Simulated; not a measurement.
# λ, α²F and ρ(T) of SrBi3 (Pm-3m)

How good a conductor is SrBi3 (Pm-3m) when only phonons scatter, and how much computing does the answer need?

Program: an electronic-structure code. Level of theory: DFT PBEsol, scalar-relativistic, plane waves, PAW. Results are calculated unless marked as measured.

Experimental background.

“Spin-orbit coupling enhanced superconductivity in Bi-rich compounds ABi3 (A=Sr and Ba)” (2015, arxiv:1510.05719) reports for SrBi3, by heat capacity (single crystal grown from Bi self-flux): Sommerfeld coefficient γ (electronic specific heat coefficient from fit of Cp/T) 10.249 mJ/(mol K²).

## Step 1: Set-up

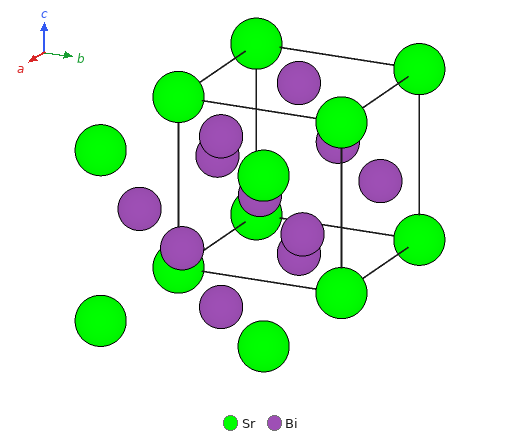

Start, viewed from a free direction; strontium green, bismuth purple. 2×1×1 cells are drawn. Some periodic images of atoms are drawn too.

Coordinates:

```cif
data_structure
_symmetry_space_group_name_H-M 'Pm-3m'
_symmetry_Int_Tables_number 221
_cell_length_a 5.0522
_cell_length_b 5.0522
_cell_length_c 5.0522
_cell_angle_alpha 90.000
_cell_angle_beta 90.000
_cell_angle_gamma 90.000
_cell_volume 128.96
loop_
_atom_site_label
_atom_site_type_symbol
_atom_site_symmetry_multiplicity
_atom_site_Wyckoff_symbol
_atom_site_fract_x
_atom_site_fract_y
_atom_site_fract_z
_atom_site_occupancy
Sr1 Sr 1 a 0.00000 0.00000 0.00000 1
Bi1 Bi 3 c 0.50000 0.50000 0.00000 1
```

## Step 2: Relaxation

Lattice constant and positions set the bands and the force constants, so the cell is relaxed first.

input.yaml

```yaml
crystal:
  lattice:
    - [5.05221907, 0.0, 0.0]
    - [0.0, 5.05221907, 0.0]
    - [0.0, 0.0, 5.05221907]
  atoms:
    - { symbol: Sr, position: [0.0, 0.0, 0.0] }
    - { symbol: Bi, position: [0.5, 0.5, 0.0] }
    - { symbol: Bi, position: [0.5, 0.0, 0.5] }
    - { symbol: Bi, position: [0.0, 0.5, 0.5] }
kpoints:
  mp_grid: { grid: [6, 6, 6] }
hamiltonian:
  xc: pbesol
scf:
  occupations: { method: gaussian, width: 0.1 }
output:
  forces: true
  stress: true
  eigenvalues: true
relax:
  adjacent_minimum: "off"
  f_tol: 0.005
  max_steps: 80
  cell: { stress_tol: 0.05 }
```

Command:

```sh
$ dft run input.yaml --threads 8 --pin off --max-ram 16384MiB --backend cpu --events-out ev --progress --plain --runs-dir out
```

Numbers of over 12 decimals in the logs are rounded to 6 here.

What it wrote:

```text
Engine: dft, aarch64-unknown-linux-gnu
Pseudopotentials: kind: paw
Pseudopotential: Sr, paw, valence charge 10, recommended cutoff 420 eV (normal), Sr.paw
Pseudopotential: Bi, paw, valence charge 15, recommended cutoff 420 eV (normal), Bi.paw
Functional definition: PBEsol
  exchange = pbesol_x
  correlation = pbesol_c
Crystal: 4 atoms, lattice volume = 128.957 Å³
Basis set: ecut = 420 eV, 2517 PW (Γ), exchange–correlation on 72×72×72 points (8 copies of the dense FFT grid, shifted against one another)
Bands: 33, of which v1, the nominal top of the filled ones, is band 28 counted from 1 (27 counted from 0)
Symmetry: 48 space group operations
Space group: Pm-3m (ITA 221), of the structure as read, at distance tolerance 5.1e-5 Å
k-points: 20 of 216
Non-local potential: Sr, projectors of the file, l = 0: 3, l = 1: 2, l = 2: 2
Non-local potential: Bi, projectors of the file, l = 0: 2, l = 1: 2, l = 2: 2, l = 3: 2
PAW form: soft (Blöchl's): semilocal exchange-correlation on the pseudo side does not see the compensation charge
PAW frozen core: Sr, regenerated for the run's functional, and the local potential with it (the file was generated under x = pbe(κ = 0.804, μ = 0.219515), c = pbe(β = 0.066725))
PAW frozen core: Bi, regenerated for the run's functional, and the local potential with it (the file was generated under x = pbe(κ = 0.804, μ = 0.219515), c = pbe(β = 0.066725))
PAW one-centre angular grid: Sr, 110 points (default); XC on 64 Gauss nodes
PAW one-centre angular grid: Bi, 590 points (default); XC on 64 Gauss nodes
Initial density: superposition of atomic densities (neutral atoms: chi_scale 0, normalization atom), corrected by the library's trained network
Initial wavefunctions: pseudopotential atomic-orbital guess
Functional: x = pbesol(κ = 0.804, μ = 0.123457), c = pbesol(β = 0.046)
SCF iter   1: F=—  HF=-40220.198711 eV  |F-HF|=—  |Δ(HF+E_count)|=         —  Δρ=2.65e-3  dr2=2.06e-2  ethr=1.77e-3  ⟨swp⟩=8.9  Hψ=3272  notcnv=0
preconditioner: auto → Resta (q_TF=auto, 2.367 Å⁻¹)  ε∞=2.6  [insulator: Δε(μ)=0.136 eV  Ē_g=18.643 eV  σ=0.100 eV  W_gap=0.57  n_scr=26 (ndim 8)  ℏωp=23.8 eV  f_vac=0.000  D(μ)=1.93/eV (n_scr^D=6)  ε∞_Penn≈2.6]
SCF iter   2: F=—  HF=-40220.192131 eV  |F-HF|=—  |Δ(HF+E_count)|=   6.58e-3  Δρ=1.19e-3  dr2=3.39e-3  ethr=3.74e-5  ⟨swp⟩=2.1  Hψ=1020  notcnv=0  defer=2
SCF iter   3: F=—  HF=-40220.191275 eV  |F-HF|=—  |Δ(HF+E_count)|=   8.56e-4  Δρ=2.76e-4  dr2=1.01e-4  ethr=6.17e-6  ⟨swp⟩=2.9  Hψ=1125  notcnv=0  defer=2
SCF iter   4: F=—  HF=-40220.191258 eV  |F-HF|=—  |Δ(HF+E_count)|=   1.71e-5  Δρ=1.01e-4  dr2=1.33e-5  ethr=1.84e-7  ⟨swp⟩=2.4  Hψ=1141  notcnv=0  defer=2
SCF iter   5: F=—  HF=-40220.191189 eV  |F-HF|=—  |Δ(HF+E_count)|=   6.92e-5  Δρ=1.80e-5  dr2=4.73e-7  ethr=2.41e-8  ⟨swp⟩=3.0  Hψ=1215  notcnv=0  defer=2
SCF iter   6: F=-40220.191188 eV  HF=-40220.191188 eV  |F-HF|=1.82e-8  |Δ(HF+E_count)|=   1.09e-7  Δρ=5.03e-6  dr2=2.58e-8  ethr=1.82e-10  ⟨swp⟩=8.8  Hψ=3261  notcnv=0
SCF 1 converged in 6 iterations: F = -40220.191188 eV  dr2 = 2.58e-8
  greatest PAW one-centre occupation: 0.988 electrons in one spin orbital (limit 2), on the Bi atom at site 1 (counted from 0), in its partial waves of l = 2
relax step   1: F+E_penalty+E_count = -40220.19118837 eV  Δ(F+E_penalty+E_count) = +0.000e0 eV  max|allowed force component| = 4.281e-28 eV/Å  Δτ_max = 0.0000 Å  P = -1.795 GPa  Ω = 128.957 Å³  (6 SCF iters, dr2 threshold 1.00e-7 eV, accepted)
Crystal: 4 atoms, lattice volume = 122.768 Å³
Basis set: ecut = 420 eV, 2373 PW (Γ), exchange–correlation on 72×72×72 points (8 copies of the dense FFT grid, shifted against one another)
Initial density: handed on by an earlier stage of this run
Initial wavefunctions: those handed on with the density
iter 1 solved again at ethr=2.48e-5 eV; its pass at ethr=3.10e-3 eV (dr2=1.36e-2 eV) is discarded
SCF iter   1: F=—  HF=-40220.226606 eV  |F-HF|=—  |Δ(HF+E_count)|=         —  Δρ=1.62e-3  dr2=1.44e-2  ethr=2.48e-5  ⟨swp⟩=1.8  Hψ=3738  notcnv=0
preconditioner: auto → Resta (q_TF=auto, 2.387 Å⁻¹)  ε∞=2.7  [insulator: Δε(μ)=0.147 eV  Ē_g=18.733 eV  σ=0.100 eV  W_gap=0.61  n_scr=26 (ndim 8)  ℏωp=24.4 eV  f_vac=0.000  D(μ)=2.19/eV (n_scr^D=18)  ε∞_Penn≈2.7]
SCF iter   2: F=—  HF=-40220.222187 eV  |F-HF|=—  |Δ(HF+E_count)|=   4.42e-3  Δρ=6.98e-4  dr2=2.12e-3  ethr=2.48e-5  ⟨swp⟩=2.0  Hψ=773  notcnv=0
SCF iter   3: F=—  HF=-40220.221459 eV  |F-HF|=—  |Δ(HF+E_count)|=   7.28e-4  Δρ=1.88e-4  dr2=3.58e-5  ethr=3.86e-6  ⟨swp⟩=2.1  Hψ=814  notcnv=0
SCF iter   4: F=—  HF=-40220.221493 eV  |F-HF|=—  |Δ(HF+E_count)|=   3.43e-5  Δρ=2.90e-5  dr2=9.68e-7  ethr=6.51e-8  ⟨swp⟩=2.1  Hψ=1207  notcnv=0
SCF iter   5: F=-40220.221493 eV  HF=-40220.221493 eV  |F-HF|=2.34e-9  |Δ(HF+E_count)|=   1.45e-7  Δρ=5.72e-6  dr2=3.98e-8  ethr=7.27e-10  ⟨swp⟩=8.0  Hψ=3172  notcnv=0
SCF 2 converged in 5 iterations: F = -40220.221493 eV  dr2 = 3.98e-8
  greatest PAW one-centre occupation: 0.988 electrons in one spin orbital (limit 2), on the Bi atom at site 3 (counted from 0), in its partial waves of l = 2
relax step   2: F+E_penalty+E_count = -40220.22149348 eV  Δ(F+E_penalty+E_count) = -3.031e-2 eV  max|allowed force component| = 1.348e-29 eV/Å  Δτ_max = 0.0000 Å  P = +0.367 GPa  Ω = 122.768 Å³  energy of the carried Pulay correction = +8.176e-4 eV  (5 SCF iters, dr2 threshold 4.00e-7 eV, accepted)
Crystal: 4 atoms, lattice volume = 123.775 Å³
Basis set: ecut = 420 eV, 2469 PW (Γ), exchange–correlation on 72×72×72 points (8 copies of the dense FFT grid, shifted against one another)
iter 1 solved again at ethr=6.35e-7 eV; its pass at ethr=3.10e-3 eV (dr2=3.49e-4 eV) is discarded
SCF iter   1: F=—  HF=-40220.222626 eV  |F-HF|=—  |Δ(HF+E_count)|=         —  Δρ=2.77e-4  dr2=4.22e-4  ethr=6.35e-7  ⟨swp⟩=3.0  Hψ=3763  notcnv=0
preconditioner: auto → Resta (q_TF=auto, 2.383 Å⁻¹)  ε∞=2.7  [insulator: Δε(μ)=0.184 eV  Ē_g=18.758 eV  σ=0.100 eV  W_gap=0.74  n_scr=26 (ndim 8)  ℏωp=24.3 eV  f_vac=0.000  D(μ)=2.05/eV (n_scr^D=6)  ε∞_Penn≈2.7]
SCF iter   2: F=—  HF=-40220.222500 eV  |F-HF|=—  |Δ(HF+E_count)|=   1.26e-4  Δρ=1.18e-4  dr2=6.21e-5  ethr=6.35e-7  ⟨swp⟩=2.0  Hψ=791  notcnv=0
SCF iter   3: F=—  HF=-40220.222416 eV  |F-HF|=—  |Δ(HF+E_count)|=   8.33e-5  Δρ=3.12e-5  dr2=1.03e-6  ethr=1.13e-7  ⟨swp⟩=2.1  Hψ=806  notcnv=0
SCF iter   4: F=-40220.222416 eV  HF=-40220.222416 eV  |F-HF|=5.06e-9  |Δ(HF+E_count)|=   6.32e-8  Δρ=6.47e-6  dr2=4.94e-8  ethr=6.11e-10  ⟨swp⟩=7.6  Hψ=3165  notcnv=0
SCF 3 converged in 4 iterations: F = -40220.222416 eV  dr2 = 4.94e-8
relax step   3: F+E_penalty+E_count = -40220.22241638 eV  Δ(F+E_penalty+E_count) = -9.229e-4 eV  max|allowed force component| = 3.123e-29 eV/Å  Δτ_max = 0.0000 Å  P = -0.027 GPa  Ω = 123.775 Å³  energy of the carried Pulay correction = +6.818e-4 eV  (4 SCF iters, dr2 threshold 3.36e-7 eV, accepted)
Initial wavefunctions: pseudopotential atomic-orbital guess (no wavefunctions were taken with the density)
iter 1 solved again at ethr=2.92e-7 eV; its pass at ethr=3.10e-3 eV (dr2=1.60e-4 eV) is discarded
SCF iter   1: F=—  HF=-40220.221650 eV  |F-HF|=—  |Δ(HF+E_count)|=         —  Δρ=4.61e-5  dr2=5.49e-7  ethr=2.92e-7  ⟨swp⟩=3.7  Hψ=5286  notcnv=0
preconditioner: auto → Resta (q_TF=auto, 2.383 Å⁻¹)  ε∞=2.7  [insulator: Δε(μ)=0.179 eV  Ē_g=18.752 eV  σ=0.100 eV  W_gap=0.73  n_scr=26 (ndim 8)  ℏωp=24.3 eV  f_vac=0.000  D(μ)=2.07/eV (n_scr^D=6)  ε∞_Penn≈2.7]
SCF iter   2: F=—  HF=-40220.221663 eV  |F-HF|=—  |Δ(HF+E_count)|=   1.23e-5  Δρ=2.26e-5  dr2=1.26e-7  ethr=9.98e-10  ⟨swp⟩=2.5  Hψ=1225  notcnv=0
SCF iter   3: F=—  HF=-40220.221663 eV  |F-HF|=—  |Δ(HF+E_count)|=   4.56e-8  Δρ=2.84e-6  dr2=2.74e-9  ethr=2.29e-10  ⟨swp⟩=2.6  Hψ=1100  notcnv=0
SCF iter   4: F=—  HF=-40220.221663 eV  |F-HF|=—  |Δ(HF+E_count)|=   1.05e-9  Δρ=3.07e-7  dr2=1.05e-10  ethr=4.98e-12  ⟨swp⟩=2.6  Hψ=1117  notcnv=0
SCF iter   5: F=-40220.221663 eV  HF=-40220.221663 eV  |F-HF|=0.00e0  |Δ(HF+E_count)|=  1.67e-10  Δρ=5.39e-8  dr2=3.96e-12  ethr=1.00e-12  ⟨swp⟩=6.2  Hψ=2821  notcnv=0
SCF 4 converged in 5 iterations: F = -40220.221663 eV  dr2 = 3.96e-12
  greatest PAW one-centre occupation: 0.988 electrons in one spin orbital (limit 2), on the Bi atom at site 2 (counted from 0), in its partial waves of l = 2
relax step   4: F+E_penalty+E_count = -40220.22166264 eV  Δ(F+E_penalty+E_count) = +7.537e-4 eV  max|allowed force component| = 3.132e-29 eV/Å  Δτ_max = 0.0000 Å  P = -0.025 GPa  Ω = 123.775 Å³  stress off target by 2.48e-2 GPa  SCF on the basis re-selected at this cell (its energy is not comparable with the rows above)  (5 SCF iters)
basis re-selected at this cell: Δ(F+E_penalty+E_count) = +7.537e-4 eV, ΔP = +0.002 GPa vs the last step (what re-selecting the basis moved, of the pressure what is left beyond the Pulay correction that the steps carried, after the strain that the cell walked since its last selection, with what the two solves' SCF thresholds leave and, on support functions, any second-order correction that the steps lacked; it is no m [...]
SCF converged after 5 iterations
Free energy (F): -40220.221663 eV
Harris-Foulkes:  -40220.221663 eV  (|F-HF|=0.00e0)
Internal energy: -40220.211311 eV  (E = F + TS)
E sigma→0 (E₀):  -40220.216487 eV
Entropy (-TS):   -0.010351 eV (-2.588 meV/atom)
Fermi energy:    11.174970 eV
--- Per-component energies (eV) ---
  E_band       = -332.148267
  E_kinetic    = 1155.690166
  E_local      = -4916.214801  (includes V_loc(G=0)·N_el)
  E_nonlocal   = 1886.590814
  E_hartree    = 1520.315101
  E_xc         = -623.803276
  E_vxc        = -595.848387  (∫ρ·V_xc dr)
  E_paw        = -34172.909697  (= ΣΔE_a)
  E_vpaw       = -902.994869  (= ΣTr[D̂ρ^β])
  E_aug_tail   = -0.001385  (compensation charges beyond the density's cutoff)
  E_ewald      = -5070.281837
  E_core_change = 0.403604  (= ΣΔE_core)
  E_smearing   = -0.010351  (= −TS)
  E_closure    = 0.000000  (closes the sum)
  Σ components = -40220.221663   (vs F -40220.221663, Δ=0.00e0)
--- Forces (eV/Å), atoms counted from 1 ---
  atom   1  Sr     0.00000000     0.00000000    -0.00000000
  atom   2  Bi    -0.00000000    -0.00000000    -0.00000000
  atom   3  Bi     0.00000000    -0.00000000    -0.00000000
  atom   4  Bi     0.00000000    -0.00000000     0.00000000
  max |Σ_I F_I| component: 3.77e-29 eV/Å
--- Stress (GPa, compression-positive) ---
       -0.024768       0.000000      -0.000000
        0.000000      -0.024768       0.000000
       -0.000000       0.000000      -0.024768
  P = ⅓ Tr σ = -0.0248 GPa (-0.248 kbar)
--- Band table (eV; the first three rows and the last of 20) ---
  k-point 0: bands = [... 24 lower, 7.6708, 11.5963, 11.5963, 11.5963, 12.6343, 13.2099, 13.2099, 13.8805, ... 1 higher]
  k-point 1: bands = [... 24 lower, 7.9473, 10.6678, 11.1177, 11.1177, 12.7405, 13.2566, 13.7336, 13.7336, ... 1 higher]
  k-point 2: bands = [... 24 lower, 8.6388, 9.7281, 10.4366, 10.4366, 11.4801, 13.1936, 13.1936, 14.0413, ... 1 higher]
  k-point 19: bands = [... 24 lower, 7.3862, 7.3862, 12.5574, 14.6651, 14.6651, 14.6651, 14.7361, 14.7361, ... 1 higher]
--- Relaxed structure (3 steps of the walk, 3 accepted, 1 SCFs on fresh bases) ---
  F+E_penalty+E_count = -40220.22166264 eV   max|allowed force component| = 3.132e-29 eV/Å   (the final SCF, on the basis selected at the relaxed cell)
  cell:  # Å, volume = 123.7754 Å³
    - [4.983618, 0, 0]
    - [0, 4.983618, 0]
    - [0, 0, 4.983618]
  atoms:
    - { symbol: Sr, position: [0, 0, 0] }
    - { symbol: Bi, position: [0.5, 0.5, 0] }
    - { symbol: Bi, position: [0.5, 0, 0.5] }
    - { symbol: Bi, position: [0, 0.5, 0.5] }
```

Run time: 2.6 s. Hardware: 8 threads of Arm Neoverse V2, shared host; peak memory 0.58 GiB.

Step by step:

```
step  energy less that of the first step (eV)  largest force component (eV/Å)  pressure (GPa)  volume (Å³)
   1                                   0.0000                          0.0000           -1.79       128.96
   2                                  -0.0303                          0.0000            0.37       122.77
   3                                  -0.0312                          0.0000           -0.03       123.78
  4*                                  -0.0305                          0.0000           -0.02       123.78
```

Relaxation steps marked * repeat the geometry before them on a plane-wave basis chosen anew for their cell, so energy and pressure can jump there.

Forces are held to the 48 operations that the run works with; a distortion that breaks them can't arise in this run.

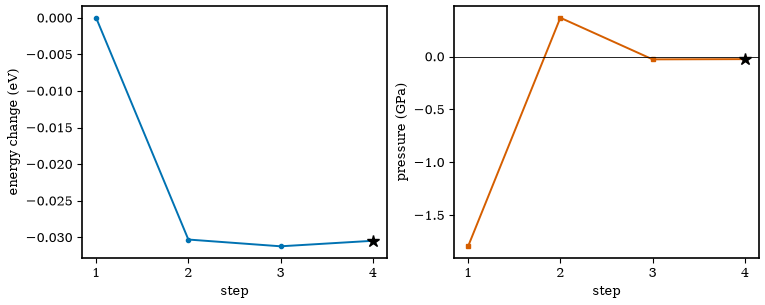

Energy and pressure along the relaxation. Stars mark steps on a basis chosen anew.

```
conventional cell, symmetrised  before  after  change
                         a (Å)   5.052  4.984  -1.4 %
                         b (Å)   5.052  4.984  -1.4 %
                         c (Å)   5.052  4.984  -1.4 %
              volume (Å³/atom)   32.24  30.94  -4.0 %
```

This step gave:

```yaml
pressure: -0.02477 GPa
volume_per_atom: 30.94 Å³
metallic_on_mesh: yes
gap_on_the_k_mesh: 0 eV
```

The largest force is now zero by symmetry and the largest stress component 0.025 GPa, small enough for phonons.

(Part 1 of 4 ends here.)

[Logs are printed without paths, hosts, clocks, repeated set-up lines and the standing remarks that a program may print on its own settings, such as how far it seeks lower states.]

[Hosts, paths, dates, database ids (printed as entryN), source tags and the programs' standing remarks are cut or masked in the printed files.]
